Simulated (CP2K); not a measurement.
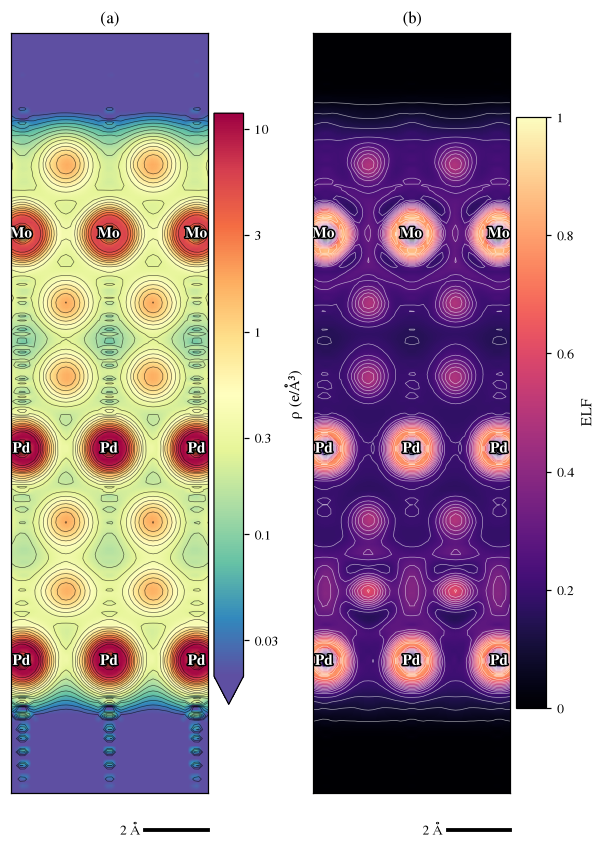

The picture shows: MoPd3 (slab). (a) valence electron density; (b) ELF on the (010) plane of the calculation cell, a cut from vacuum to vacuum.

These are results of CP2K 2026.2, Kohn-Sham DFT of a periodic cell, PBE, GTH-PBE with UZH-TZVP basis, not measurements.

The density is the valence pseudo-density of a pseudopotential calculation; it isn't the true density close to the nuclei.

### Interpret the plot.

- The plane passes through Pd and Mo nuclei.
- Atoms just off the plane (Mo, 0.8 Å away and Pd, 0.8 Å away) can leave unmarked features too.
- Mo–Mo (2.80 Å): the density is about 0.37 e/Å³ at the midpoint; the ELF is about 0.35 at the midpoint; no localised pair shows between them.
- Pd–Pd (2.80 Å): the density is about 0.34 e/Å³ at the midpoint; the ELF is about 0.20 at the midpoint (no localised pair shows between them).
- The density dies away to nearly zero in the vacuum.
- The features right at Pd and Mo lie inside the core regions, where the map follows smoothed inner orbitals and isn't to be read closely.

Time and hardware: the CP2K run behind this took 5.7 min on 2 MPI ranks of Arm Neoverse V1. The command was `OMP_NUM_THREADS=1 mpirun -n 2 cp2k.psmp -i mopd3_workfunction.inp -o mopd3_workfunction.out`. The host was shared, so the time is rough.
